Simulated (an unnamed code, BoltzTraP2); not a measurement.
# Band extrema and thermoelectric coefficients of ZnO (zincite)

Wanted: the gap, valleys, effective masses and constant-relaxation-time transport of ZnO (zincite).

Method: DFT LDA, scalar-relativistic, plane waves, PAW, in the unnamed code.

Experimental background.

For ZnO, wurtzite (bulk crystal), “Band structure of ZnO from resonant x-ray emission spectroscopy” (2008, arxiv:0805.4641) quotes earlier work: band gap (fundamental direct gap at Gamma, experimental literature value) 3.4 eV [Rounded literature value quoted in passing for comparison with theory; sample, method and …].

## (1) The structure

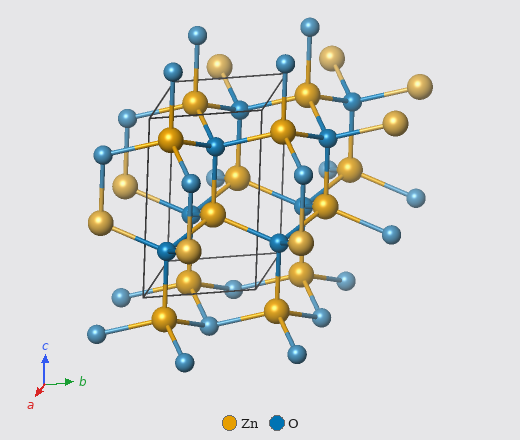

Start, viewed slightly off an axis; zinc orange, oxygen blue. 2×2×1 cells are drawn. Some periodic images of atoms are drawn too.

Structure file:

```cif
data_structure
_symmetry_space_group_name_H-M 'P6_3mc'
_symmetry_Int_Tables_number 186
_cell_length_a 3.2493
_cell_length_b 3.2493
_cell_length_c 5.2057
_cell_angle_alpha 90.000
_cell_angle_beta 90.000
_cell_angle_gamma 120.000
_cell_volume 47.60
loop_
_atom_site_label
_atom_site_type_symbol
_atom_site_symmetry_multiplicity
_atom_site_Wyckoff_symbol
_atom_site_fract_x
_atom_site_fract_y
_atom_site_fract_z
_atom_site_occupancy
Zn1 Zn 2 b 0.33333 0.66667 0.50000 1
O1 O 2 b 0.66667 0.33333 0.37901 1
```

## (2) A first look on a coarse mesh

A cheap first run: it tells metal from semiconductor and sets the mesh and the occupations of what follows.

Contents of input.yaml:

```yaml
crystal:
  lattice:
    - [3.249308, 0.0, 0.0]
    - [-1.624654, 2.813983, 0.0]
    - [0.0, 0.0, 5.205709]
  atoms:
    - { symbol: Zn, position: [0.333333, 0.666667, 0.5] }
    - { symbol: Zn, position: [0.666667, 0.333333, 0.0] }
    - { symbol: O, position: [0.666667, 0.333333, 0.37901] }
    - { symbol: O, position: [0.333333, 0.666667, 0.87901] }
kpoints:
  mp_grid: { grid: [6, 6, 4] }
hamiltonian:
  xc: lda
scf:
  occupations: { method: gaussian, width: 0.05 }
output:
  forces: true
  stress: true
  eigenvalues: true
```

Command:

```sh
dft run input.yaml --threads 4 --pin off --max-ram 9216MiB --backend cpu --events-out ev --progress --plain --runs-dir out
```

Numbers of over 12 decimals in the logs are rounded to 6 here.

The log of the run:

```text
Warning: the atoms were moved onto the symmetric positions of the space group found under crystal.symmetry.tolerance 1.0e-5 (fractional; no operation is sought that the atoms, as they stand in a round, miss by more than twice it, and no atom is moved by as much as it), and the run uses the moved positions. Before a round's move an operation carried an atom to 3.25e-6 Å from where it should land, the largest such dist [...]
Engine: dft, aarch64-unknown-linux-gnu
Pseudopotentials: kind: paw
Pseudopotential: Zn, paw, valence charge 12, recommended cutoff 420 eV (normal), Zn.paw
Pseudopotential: O, paw, valence charge 6, recommended cutoff 420 eV (normal), O.paw
Functional definition: SPW92
  exchange = slater_x
  correlation = pw_c
Crystal: 4 atoms, lattice volume = 47.598 Å³
Basis set: ecut = 420 eV, 941 PW (Γ)
Bands: 22, of which v1, the nominal top of the filled ones, is band 18 counted from 1 (17 counted from 0)
Symmetry: 12 space group operations
Space group: P63mc (ITA 186), of the structure as read, at distance tolerance 3.6e-5 Å
k-points: 21 of 144 (time reversal used)
Non-local potential: Zn, projectors of the file, l = 0: 2, l = 1: 2, l = 2: 3, l = 3: 1
Non-local potential: O, projectors of the file, l = 0: 2, l = 1: 2, l = 2: 1
PAW form: soft (Blöchl's): semilocal exchange-correlation on the pseudo side does not see the compensation charge
PAW frozen core: Zn, regenerated for the run's functional, and the local potential with it (the file was generated under x = pbe(κ = 0.804, μ = 0.219515), c = pbe(β = 0.066725))
PAW frozen core: O, regenerated for the run's functional, and the local potential with it (the file was generated under x = pbe(κ = 0.804, μ = 0.219515), c = pbe(β = 0.066725))
PAW one-centre angular grid: Zn, 590 points (default); XC on 64 Gauss nodes
PAW one-centre angular grid: O, 110 points (default); XC on 64 Gauss nodes
Initial density: superposition of atomic densities (neutral atoms: chi_scale 0, normalization atom), corrected by the library's trained network
Initial wavefunctions: pseudopotential atomic-orbital guess
Functional: x = slater, c = lda
SCF iter   1: F=—  HF=-7603.920187 eV  |F-HF|=—  |Δ(HF+E_count)|=         —  Δρ=1.85e-2  dr2=1.40e-1  ethr=1.77e-3  ⟨swp⟩=6.0  Hψ=2005  notcnv=0
preconditioner: auto → Resta (q_TF=auto, 2.604 Å⁻¹)  ε∞=7.7  [insulator: Δε(μ)=0.553 eV  Ē_g=12.492 eV  σ=0.050 eV  W_gap=1.00  n_scr=22 (ndim 8)  ℏωp=32.3 eV  f_vac=0.035  D(μ)=0.00/eV (n_scr^D=0)  ε∞_Penn≈7.7]
SCF iter   2: F=—  HF=-7603.884629 eV  |F-HF|=—  |Δ(HF+E_count)|=   3.56e-2  Δρ=3.83e-3  dr2=2.63e-3  ethr=3.88e-4  ⟨swp⟩=3.0  Hψ=1078  notcnv=0
SCF iter   3: F=—  HF=-7603.883905 eV  |F-HF|=—  |Δ(HF+E_count)|=   7.24e-4  Δρ=2.05e-3  dr2=1.15e-3  ethr=7.30e-6  ⟨swp⟩=1.1  Hψ=498  notcnv=0
SCF iter   4: F=—  HF=-7603.883540 eV  |F-HF|=—  |Δ(HF+E_count)|=   3.65e-4  Δρ=4.48e-4  dr2=5.32e-5  ethr=3.19e-6  ⟨swp⟩=2.1  Hψ=843  notcnv=0
SCF iter   5: F=—  HF=-7603.883523 eV  |F-HF|=—  |Δ(HF+E_count)|=   1.74e-5  Δρ=1.56e-4  dr2=1.09e-5  ethr=1.48e-7  ⟨swp⟩=2.0  Hψ=798  notcnv=0
SCF iter   6: F=—  HF=-7603.883525 eV  |F-HF|=—  |Δ(HF+E_count)|=   2.69e-6  Δρ=3.32e-5  dr2=6.19e-7  ethr=3.02e-8  ⟨swp⟩=2.6  Hψ=821  notcnv=0
SCF iter   7: F=-7603.883525 eV  HF=-7603.883525 eV  |F-HF|=3.31e-9  |Δ(HF+E_count)|=   1.57e-7  Δρ=9.40e-6  dr2=4.88e-8  ethr=2.78e-10  ⟨swp⟩=4.1  Hψ=1688  notcnv=0
SCF 1 converged in 7 iterations: F = -7603.883525 eV  dr2 = 4.88e-8
  greatest PAW one-centre occupation: 0.987 electrons in one spin orbital (limit 2), on the Zn atom at site 0 (counted from 0), in its partial waves of l = 2
SCF converged after 7 iterations
Free energy (F): -7603.883525 eV
Harris-Foulkes:  -7603.883525 eV  (|F-HF|=3.31e-9)
Internal energy: -7603.883525 eV  (E = F + TS)
E sigma→0 (E₀):  -7603.883525 eV
Fermi energy:    7.137604 eV
--- Per-component energies (eV) ---
  E_band       = 48.736273
  E_kinetic    = 609.305797
  E_local      = -4008.148917  (includes V_loc(G=0)·N_el)
  E_nonlocal   = 1343.942076
  E_hartree    = 1638.644429
  E_xc         = -413.433202
  E_vxc        = -290.322051  (∫ρ·V_xc dr)
  E_paw        = -3814.911342  (= ΣΔE_a)
  E_vpaw       = -883.345306  (= ΣTr[D̂ρ^β])
  E_aug_tail   = 0.004351  (compensation charges beyond the density's cutoff)
  E_ewald      = -2962.594842
  E_core_change = 3.308126  (= ΣΔE_core)
  E_smearing   = -0.000000  (= −TS)
  E_closure    = 0.000000  (closes the sum)
  Σ components = -7603.883525   (vs F -7603.883525, Δ=0.00e0)
--- Forces (eV/Å), atoms counted from 1 ---
  atom   1  Zn     0.00000000    -0.00000000    -0.05136338
  atom   2  Zn     0.00000000     0.00000000    -0.05136338
  atom   3  O      0.00000000    -0.00000000     0.05132989
  atom   4  O      0.00000000     0.00000000     0.05132989
  max |Σ_I F_I| component: 6.70e-5 eV/Å
--- Stress (GPa, compression-positive) ---
       -7.643827      -0.000000       0.000000
       -0.000000      -7.643827      -0.000000
       -0.000000       0.000000      -5.944354
  P = ⅓ Tr σ = -7.0773 GPa (-70.773 kbar)
--- Band table (eV; the first three rows and the last of 21) ---
  k-point 0: bands = [... 14 lower, 5.9504, 6.6964, 6.7695, 6.7695, 7.5034, 11.8511, 14.8886, 19.4321]
  k-point 1: bands = [... 14 lower, 6.0724, 6.0724, 6.6515, 6.6515, 8.6486, 11.3678, 15.3347, 18.9287]
  k-point 2: bands = [... 14 lower, 6.3642, 6.3642, 6.3642, 6.3642, 10.1549, 10.1549, 16.7015, 16.7015]
  k-point 20: bands = [... 14 lower, 4.0455, 4.0455, 5.5334, 5.5334, 14.6239, 14.6239, 14.6583, 14.6583]
```

It took 0.65 s on 4 threads of Arm Neoverse V2, shared host; peak memory 0.32 GiB; 1.9 s of CPU time.

A gap read on the k-mesh alone can miss the band edges.

Numbers from this step:

```
free energy                         : -7603.8835 eV
pressure                            : -7.077 GPa
energy per atom                     : -1900.9709 eV
volume per atom                     : 11.90 Å³
VBM k                               : 0, 0, 0
CBM k                               : 0, 0, 0
gap on the ground-state mesh        : 0.7338 eV
direct gap on the ground-state mesh : 0.7338 eV
```

Force by atom:

| atom | x (eV/Å) | y (eV/Å) | z (eV/Å) | size |
| --- | --- | --- | --- | --- |
| Zn1 | 0.0000 | 0.0000 | -0.0514 | 0.0514 |
| Zn2 | 0.0000 | 0.0000 | -0.0514 | 0.0514 |
| O3 | 0.0000 | 0.0000 | 0.0513 | 0.0513 |
| O4 | 0.0000 | 0.0000 | 0.0513 | 0.0513 |

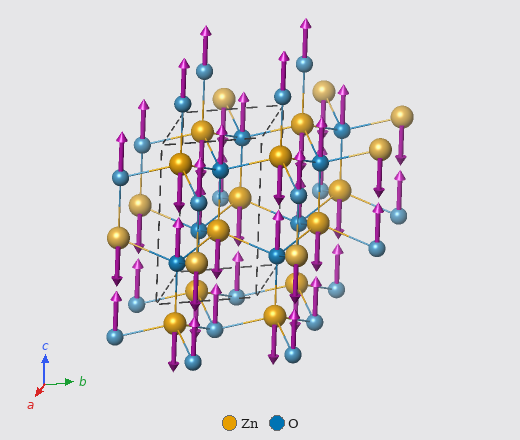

Force as arrows, the longest 0.0514 eV/Å. 2×2×1 cells are drawn. Some periodic images of atoms are drawn too.

The cell starts stretched (-7.1 GPa), and the mesh shows a gap of 0.73 eV.

## (3) Run at the given cell

The cell keeps its given size, so that the results do not carry the functional's error in volume. The ions relax in it.

input.yaml, the sections that differ from step 2:

```yaml
kpoints:
  mp_grid: { grid: [9, 9, 6] }
scf:
  occupations: { method: gaussian, width: 0.02 }
output:
  forces: true
  stress: true
  eigenvalues: true
  populations: true
  write_density: true
  write_potential: true
  elf: true
  volumetric_format: npy
relax:
  adjacent_minimum: "off"
  f_tol: 0.001
  max_steps: 60
# crystal, hamiltonian: as in step 2
```

The log of the run:

```text
[...]
Warning: output.stress: scf.convergence.dr2_threshold = 1e-9 eV (the default of a walk held to its f_tol) is looser than the 4e-10 eV advised for a printed stress (1e-10 eV for each atom of the cell: 4). What an SCF threshold leaves in a stress goes as its square root, and in the free energy as the threshold itself, and one threshold admits the most on a small cell: [figures from the program's tests cut] Every solve  [...]
[...]
Crystal: 4 atoms, lattice volume = 47.598 Å³
Basis set: ecut = 420 eV, 941 PW (Γ)
Bands: 22, of which v1, the nominal top of the filled ones, is band 18 counted from 1 (17 counted from 0)
Symmetry: 12 space group operations
[...]
k-points: 48 of 486 (time reversal used)
[...]
SCF iter   1: F=—  HF=-7603.923265 eV  |F-HF|=—  |Δ(HF+E_count)|=         —  Δρ=1.87e-2  dr2=1.42e-1  ethr=1.77e-3  ⟨swp⟩=6.0  Hψ=4650  notcnv=0
[...]
SCF iter   7: F=-7603.885768 eV  HF=-7603.885768 eV  |F-HF|=2.02e-9  |Δ(HF+E_count)|=   1.77e-7  Δρ=1.01e-5  dr2=5.64e-8  ethr=2.78e-10  ⟨swp⟩=7.2  Hψ=6503  notcnv=0
SCF 1 converged in 7 iterations: F = -7603.885768 eV  dr2 = 5.64e-8
[...]
relax step   1: F+E_penalty+E_count = -7603.88576781 eV  Δ(F+E_penalty+E_count) = +0.000e0 eV  max|allowed force component| = 5.145e-2 eV/Å  Δτ_max = 0.0000 Å  (7 SCF iters, dr2 threshold 1.00e-7 eV, accepted)
[...]
iter 1 solved again at ethr=1.37e-8 eV; its pass at ethr=3.10e-3 eV (dr2=4.94e-6 eV) is discarded
[...]
SCF iter   3: F=-7603.885904 eV  HF=-7603.885904 eV  |F-HF|=7.57e-9  |Δ(HF+E_count)|=   5.01e-7  Δρ=6.86e-6  dr2=1.49e-8  ethr=4.60e-10  ⟨swp⟩=6.2  Hψ=7359  notcnv=0
SCF 2 converged in 3 iterations: F = -7603.885904 eV  dr2 = 1.49e-8
relax step   2: F+E_penalty+E_count = -7603.88590412 eV  Δ(F+E_penalty+E_count) = -1.363e-4 eV  max|allowed force component| = 4.256e-2 eV/Å  Δτ_max = 0.0007 Å  (3 SCF iters, dr2 threshold 1.65e-7 eV, accepted)
SCF iter   1: F=—  HF=-7603.886270 eV  |F-HF|=—  |Δ(HF+E_count)|=         —  Δρ=7.77e-4  dr2=1.18e-4  ethr=3.27e-6  ⟨swp⟩=3.2  Hψ=3040  notcnv=0
[...]
SCF iter   4: F=-7603.886208 eV  HF=-7603.886208 eV  |F-HF|=9.74e-8  |Δ(HF+E_count)|=   3.32e-7  Δρ=1.46e-5  dr2=6.38e-8  ethr=3.14e-10  ⟨swp⟩=9.1  Hψ=7564  notcnv=0
SCF 3 converged in 4 iterations: F = -7603.886208 eV  dr2 = 6.38e-8
[...]
relax step   3: F+E_penalty+E_count = -7603.88620769 eV  Δ(F+E_penalty+E_count) = -3.036e-4 eV  max|allowed force component| = 1.404e-3 eV/Å  Δτ_max = 0.0035 Å  (4 SCF iters, dr2 threshold 1.13e-7 eV, accepted)
[...]
relax step   4: F+E_penalty+E_count = -7603.88620776 eV  Δ(F+E_penalty+E_count) = -6.390e-8 eV  max|allowed force component| = 1.437e-3 eV/Å  Δτ_max = 0.0000 Å  (5 SCF iters, accepted)
SCF iter   1: F=—  HF=-7603.886208 eV  |F-HF|=—  |Δ(HF+E_count)|=         —  Δρ=3.15e-5  dr2=1.94e-7  ethr=5.34e-9  ⟨swp⟩=2.0  Hψ=2690  notcnv=0
[...]
SCF iter   3: F=-7603.886208 eV  HF=-7603.886208 eV  |F-HF|=4.06e-10  |Δ(HF+E_count)|=   1.93e-8  Δρ=1.26e-6  dr2=5.14e-10  ethr=2.78e-12  ⟨swp⟩=5.3  Hψ=6555  notcnv=0
SCF 5 converged in 3 iterations: F = -7603.886208 eV  dr2 = 5.14e-10
relax step   5: F+E_penalty+E_count = -7603.88620811 eV  Δ(F+E_penalty+E_count) = -3.500e-7 eV  max|allowed force component| = 1.945e-4 eV/Å  Δτ_max = 0.0001 Å  (3 SCF iters, accepted)
SCF converged after 3 iterations
Free energy (F): -7603.886208 eV
[...]
Internal energy: -7603.886208 eV  (E = F + TS)
E sigma→0 (E₀):  -7603.886208 eV
Fermi energy:    7.137154 eV
[...]
--- Forces (eV/Å), atoms counted from 1 ---
  atom   1  Zn     0.00000000    -0.00000000     0.00018373
  atom   2  Zn    -0.00000000     0.00000000     0.00018373
  atom   3  O      0.00000000    -0.00000000    -0.00020530
  atom   4  O     -0.00000000     0.00000000    -0.00020530
  max |Σ_I F_I| component: 4.31e-5 eV/Å
--- Stress (GPa, compression-positive) ---
       -7.447309       0.000000       0.000000
        0.000000      -7.447309      -0.000000
        0.000000      -0.000000      -6.357121
  P = ⅓ Tr σ = -7.0839 GPa (-70.839 kbar)
--- Band table (eV; the first three rows and the last of 48) ---
  k-point 0: bands = [... 14 lower, 5.9648, 6.6854, 6.7696, 6.7696, 7.5043, 11.8421, 14.8807, 19.4294]
  k-point 1: bands = [... 14 lower, 6.0196, 6.1164, 6.7161, 6.7161, 8.1595, 11.6234, 15.0758, 19.4335]
  k-point 2: bands = [... 14 lower, 6.1693, 6.1693, 6.5719, 6.5719, 9.1556, 11.0215, 15.6697, 18.1049]
  k-point 47: bands = [... 14 lower, 4.0275, 4.0275, 5.5383, 5.5383, 14.6394, 14.6394, 14.6470, 14.6470]
--- Relaxed structure (5 steps of the walk, 5 accepted, 0 SCFs on fresh bases) ---
  F+E_penalty+E_count = -7603.88620811 eV   max|allowed force component| = 1.945e-4 eV/Å
  atoms:
    - { symbol: Zn, position: [0.333333, 0.666667, 0.499167] }
    - { symbol: Zn, position: [0.666667, 0.333333, -0.000833166] }
    - { symbol: O, position: [0.666667, 0.333333, 0.379843] }
    - { symbol: O, position: [0.333333, 0.666667, 0.879843] }
--- Löwdin populations: 4 sites ---
  site symbol       q [e]
     0     Zn     10.5897
     1     Zn     10.5897
     2      O      7.2283
     3      O      7.2283
  spilling = 0.010112 (of n_electrons = 36.000000)
```

Elapsed: 5.2 s, on 4 threads; peak memory 0.4 GiB.

Hardly anything moved in the relaxation; the energy changed by under 0.2 meV an atom.

Numbers from this step:

```
free energy                         : -7603.8862 eV
pressure                            : -7.084 GPa
energy per atom                     : -1900.9716 eV
gap on the ground-state mesh        : 0.7347 eV
direct gap on the ground-state mesh : 0.7347 eV
```

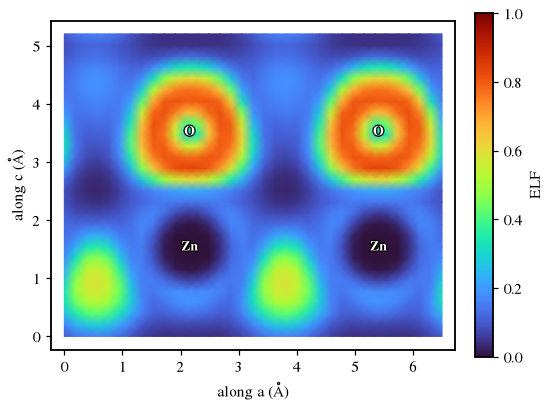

ELF in the ac plane at fractional y = 0.333, with atoms of Zn and O within 0.2 Å of it. It is the smooth field of the valence electrons, not physical close to the nuclei. The map starts off the cell's origin, so that atoms lie inside it.

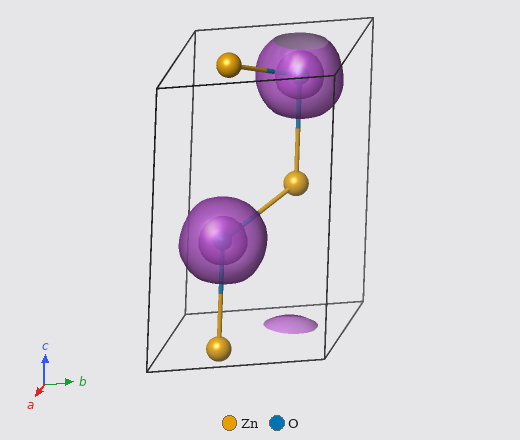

Surface of ELF = 0.75.

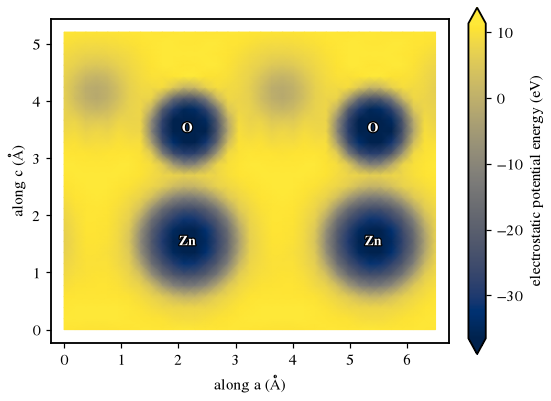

Electrostatic potential energy in the ac plane at fractional y = 0.333, with atoms of Zn and O within 0.2 Å of it. With pseudopotentials it is smooth inside the atoms' cores, unlike the true potential. The map starts off the cell's origin, so that atoms lie inside it.

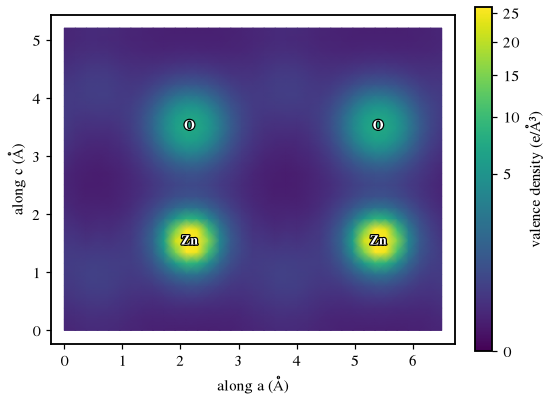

Valence density in the ac plane at fractional y = 0.333, with atoms of Zn and O within 0.2 Å of it. It is the smooth field of the valence electrons, not physical close to the nuclei. The map starts off the cell's origin, so that atoms lie inside it. The colour scale is stretched toward low values.

## (4) Band mesh and path

A mesh of 24×24×12 points at fixed density shows where the extrema lie and feeds the interpolation.

Contents of input.yaml:

```yaml
crystal:
  lattice:
    - [3.2493078425, 0.0, 0.0]
    - [-1.6246539213, 2.8139831364, 0.0]
    - [0.0, 0.0, 5.205709]
  atoms:
    - { symbol: Zn, position: [0.3333333333, 0.6666666667, 0.4991668338] }
    - { symbol: Zn, position: [0.6666666667, 0.3333333333, -0.0008331662] }
    - { symbol: O, position: [0.6666666667, 0.3333333333, 0.3798431662] }
    - { symbol: O, position: [0.3333333333, 0.6666666667, 0.8798431662] }
kpoints:
  mp_grid: { grid: [9, 9, 6] }
  band_path:
    path:
      - [[0.0, 0.0, 0.0], [0.5, 0.0, 0.0], [0.33333333, 0.33333333, 0.0], [0.0, 0.0, 0.0], [0.0, 0.0, 0.5], [0.5, 0.0, 0.5], [0.33333333, 0.33333333, 0.5], [0.0, 0.0, 0.5]]
      - [[0.5, 0.0, 0.5], [0.5, 0.0, 0.0]]
      - [[0.33333333, 0.33333333, 0.5], [0.33333333, 0.33333333, 0.0]]
    npoints: 8
hamiltonian:
  xc: lda
scf:
  occupations: { method: gaussian, width: 0.01 }
  n_extra_bands: 10
output:
  eigenvalues: true
  boltztrap: { nscf_kmesh: [24, 24, 12] }
checkpoint:
  read: start.run
  write: ck
  compress: false
  write_wavefunctions: false
  write_every: 100000
```

The log of the run:

```text
[...]
Crystal: 4 atoms, lattice volume = 47.598 Å³
Basis set: ecut = 420 eV, 941 PW (Γ)
Bands: 28, of which v1, the nominal top of the filled ones, is band 18 counted from 1 (17 counted from 0)
Symmetry: 12 space group operations
[...]
k-points: 48 of 486 (time reversal used)
[...]
SCF iter   1: F=—  HF=-7603.886208 eV  |F-HF|=—  |Δ(HF+E_count)|=         —  Δρ=1.26e-6  dr2=5.24e-10  ethr=8.78e-8  ⟨swp⟩=3.0  Hψ=9995  notcnv=0
eigensolver tolerance schedule: the retry pair's looser diagonalisation over-reported the residual by 60274.49 of it (diagonalisation noise at an unbounded share of the residual, at the tolerance the schedule requests for it); recorded, not acted on — ethr = c·dr2/N_el stays at c = 1.0e-1
[...]
SCF iter   2: F=-7603.886208 eV  HF=-7603.886208 eV  |F-HF|=9.73e-11  |Δ(HF+E_count)|=   2.42e-9  Δρ=8.14e-7  dr2=2.40e-10  ethr=1.46e-12  ⟨swp⟩=4.7  Hψ=4276  notcnv=0
SCF 1 converged in 2 iterations: F = -7603.886208 eV  dr2 = 2.40e-10
[...]
NSCF: frozen V_eff on 75 k-points
[...]
SCF converged after 2 iterations
Free energy (F): -7603.886208 eV
[...]
Internal energy: -7603.886208 eV  (E = F + TS)
E sigma→0 (E₀):  -7603.886208 eV
Fermi energy:    7.137013 eV
[...]
--- Band table (eV; the first three rows and the last of 48) ---
  k-point 0: bands = [... 14 lower, 5.9648, 6.6854, 6.7696, 6.7696, 7.5043, 11.8421, 14.8807, 19.4294, ... 6 higher]
  k-point 1: bands = [... 14 lower, 6.0196, 6.1164, 6.7161, 6.7161, 8.1595, 11.6234, 15.0758, 19.4335, ... 6 higher]
  k-point 2: bands = [... 14 lower, 6.1693, 6.1693, 6.5719, 6.5719, 9.1556, 11.0215, 15.6697, 18.1049, ... 6 higher]
  k-point 47: bands = [... 14 lower, 4.0275, 4.0275, 5.5383, 5.5383, 14.6394, 14.6394, 14.6470, 14.6470, ... 6 higher]
```

Elapsed: 10 s, on 4 threads; peak memory 0.49 GiB; 40 s of CPU time.

The electronic bands at the labelled points (eV, zero at the Fermi level of the run; v1 is the highest filled band, c1 the lowest empty one):

| point | v4 | v3 | v2 | v1 | c1 | c2 |
| --- | --- | --- | --- | --- | --- | --- |
| Γ | -1.17 | -0.45 | -0.37 | -0.37 | 0.37 | 4.71 |
| M | -3.23 | -2.66 | -1.66 | -1.22 | 5.30 | 6.35 |
| K | -3.94 | -2.30 | -2.30 | -2.13 | 7.19 | 7.19 |
| Γ | -1.17 | -0.45 | -0.37 | -0.37 | 0.37 | 4.71 |
| A | -0.77 | -0.77 | -0.77 | -0.77 | 3.02 | 3.02 |
| L | -1.90 | -1.90 | -1.73 | -1.73 | 5.22 | 5.22 |
| H | -3.11 | -3.11 | -1.60 | -1.60 | 7.50 | 7.50 |
| A | -0.77 | -0.77 | -0.77 | -0.77 | 3.02 | 3.02 |
| jump to L | -1.90 | -1.90 | -1.73 | -1.73 | 5.22 | 5.22 |
| M | -3.23 | -2.66 | -1.66 | -1.22 | 5.30 | 6.35 |
| jump to H | -3.11 | -3.11 | -1.60 | -1.60 | 7.50 | 7.50 |
| K | -3.94 | -2.30 | -2.30 | -2.13 | 7.19 | 7.19 |

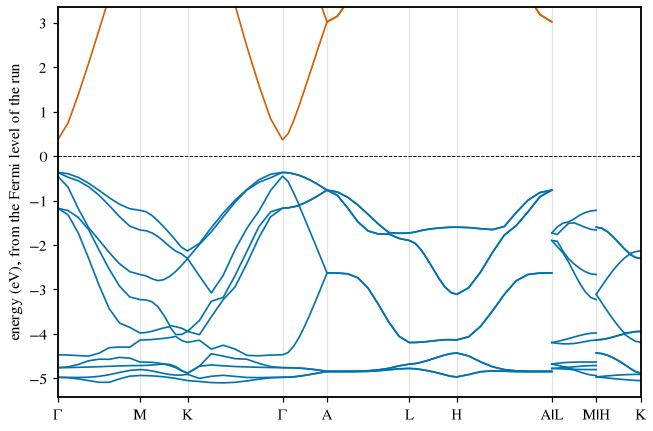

Electronic bands along the path; lines of filled and empty bands in two colours.

The path shows a direct gap of 0.73 eV (valence top at Γ, conduction bottom at Γ).

(Part 1 of 3 ends here.)

[Launcher and loader lines and one remark on files are left out of these logs.]

[Logs are printed without paths, hosts, clocks, repeated set-up lines and the standing remarks that a program may print on its own settings, such as how far it seeks lower states.]

[Hosts, paths, dates, database ids (printed as entryN), source tags and the programs' standing remarks are cut or masked in the printed files.]
